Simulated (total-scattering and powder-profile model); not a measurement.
# Peak widths in the powder pattern of SrMgF₄: size and strain

SrMgF₄, monoclinic, space group P2₁ (No. 4), with a = 7.493 Å, b = 16.925 Å, c = 7.825 Å and β = 105.0°. The lines were simulated for Cu Kα₁ and Kα₂ radiation with everything equal but the crystallites: large ones, ones of 12 nm and 8 nm, and ones with a microstrain of 0.1 %. The left panel shows the shape that the simulation gives one line, without its neighbours; the right one shows the widths of all lines. All widths are those of the Kα₁ line alone; the Kα₂ line beside it widens the peak that is measured.

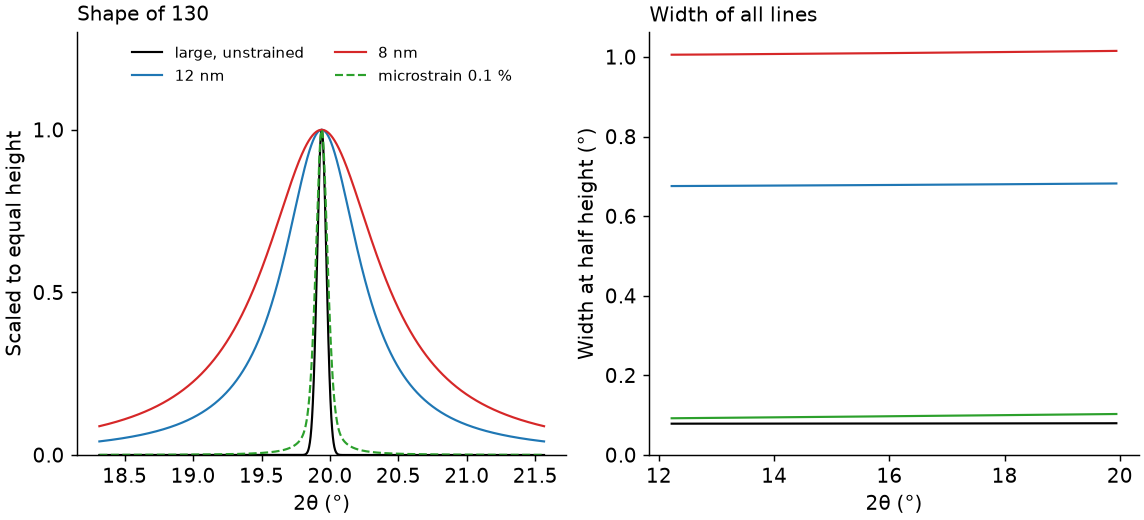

(130) at 19.9° is 0.080° wide for large, unstrained crystallites, which is the instrument's share, and 1.015° for crystallites of 8 nm. Scherrer's formula D = 0.9λ/(β cos θ), with the difference of 0.936° as β, gives 8.6 nm, close to the 8 nm put in. Microstrain, a spread of the lattice constants, broadens lines by 4ε tan θ and so acts most at high angles, while the size broadens them by 1/cos θ, nearly evenly at low angles. That difference tells the two apart.
